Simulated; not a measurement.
# LaAg (Pm-3m): supercell folding check from a Python script

The task is a supercell folding check, for LaAg (Pm-3m).

All numbers are computed with the Python package of the program. Level of theory: DFT PBEsol, plane waves, PAW.

### Step 1. Starting point

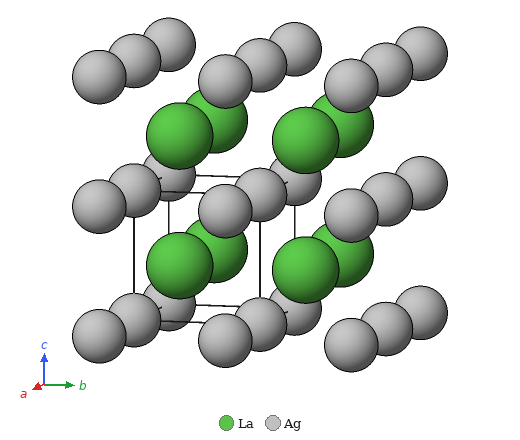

The structure that the script starts from, seen slightly off an axis (lanthanum green, silver light grey). 2×2×2 cells are drawn. Atoms on cell faces are repeated.

Input file laag.xyz:

```xyz
2
Lattice="3.76 0.0 0.0 0.0 3.76 0.0 0.0 0.0 3.76" Properties=species:S:1:pos:R:3 pbc="T T T"
La    1.88000000    1.88000000    1.88000000
Ag    0.00000000    0.00000000    0.00000000
```

### Step 2. Script

Contents of fold_laag.py:

```python
"""A supercell of LaAg must give the energy of the small cell."""

import warnings

import dft as az


def main() -> None:
    warnings.simplefilter("ignore", az.DeckWarning)

    system = az.Crystal.from_extxyz("laag.xyz")

    # the mesh shrinks as the cell grows, so that all cells sample the same points
    mesh = (4, 4, 4)
    rows = []
    for repeats in [(1, 1, 1), (1, 1, 2)]:
        model = system.supercell(*repeats).calculation()
        model = model.functional(az.Functional.PBESOL).basis(470)
        model = model.occupations("Fermi-Dirac", width=0.15)
        model = model.scf(tolerance=1e-08)
        model = model.kpoints(*(k // n for k, n in zip(mesh, repeats)))
        rep = model.run(threads=1, backend="cpu").report
        n = len(rep["lattice"]["sites"])
        rows.append((repeats, n, rep["free_energy_ev"] / n, rep["fermi_energy_ev"], rep["n_kpoints"], rep["n_symmetry_ops"]))
    for row in rows:
        print("; ".join(f"{name} = {round(v, 4) if isinstance(v, float) else v}" for name, v in zip(["repeats", "atoms", "F/atom eV", "Fermi level eV", "k-points", "symmetry operations"], row)))


if __name__ == "__main__":
    main()
```

### Step 3. The calls as engine input

The package turns the script's settings into the engine's input (first run):

```yaml
crystal:
  lattice:
    - [3.76, 0.0, 0.0]
    - [0.0, 3.76, 0.0]
    - [0.0, 0.0, 3.76]
  atoms:
    - { symbol: La, position: [0.5, 0.5, 0.5] }
    - { symbol: Ag, position: [0.0, 0.0, 0.0] }
basis:
  ecutwfc: 470.0
kpoints:
  mp_grid:
    grid: [4, 4, 4]
hamiltonian:
  xc: pbesol
scf:
  convergence:
    dr2_threshold: 1.0e-08
  occupations:
    method: fermi_dirac
    width: 0.15
```

### Step 4. Launch

The run is started by

```console
$ python fold_laag.py
```

Standard output:

```text
repeats = (1, 1, 1); atoms = 2; F/atom eV = -6842.0522; Fermi level eV = 13.2994; k-points = 10; symmetry operations = 48
repeats = (1, 1, 2); atoms = 4; F/atom eV = -6842.0522; Fermi level eV = 13.2994; k-points = 12; symmetry operations = 32
```

It took 3.9 s on 1 thread of Arm Neoverse V2, shared host; peak memory 0.44 GiB.

### Step 5. What changed from run to run

The engine's inputs for the other runs:

Run 2, against run 1:

```diff
@@ -8,0 +9 @@
+  supercell: [1, 1, 2]
@@ -13 +14 @@
-    grid: [4, 4, 4]
+    grid: [4, 4, 2]
```

### Step 6. What the script built

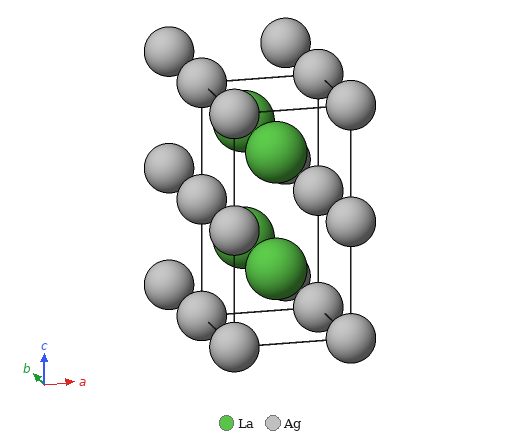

The cell of run 2 as the script built it (4 atoms; lanthanum green, silver light grey).

### Step 7. Run by run

One row for each of the 2 runs:

| run | system | k mesh | energy from run 1 (meV/atom) | SCF cycles | CPU time (s) |
| --- | --- | --- | --- | --- | --- |
| 1 | LaAg (2 atoms) | [4, 4, 4] | 0.00 | 7 | 0.73 |
| 2 | LaAg (4 atoms) | [4, 4, 2] | 0.00 | 7 | 2.5 |

Energies are free energies F = E - TS of the smeared occupations. 

### Step 8. Results

| quantity | value |
| --- | --- |
| runs compared | 2 |
| largest difference per atom | 0.002 meV |

Cells and meshes that sample the same points give the same energy per atom. Notes:
- Absolute energies stand on the zero of these potentials, so only differences at equal settings mean something.
- For a metal this k-point mesh is coarse: forces and stresses can move by several per cent on a finer one, and energies by some meV an atom.
- A Fermi-Dirac width this large means warm electrons, whose thermal share enters the free energy.
- The starting cell is as deposited in a crystallographic database.
- The count of operations in a supercell holds its pure translations too, and an uneven repeat lowers the point group.
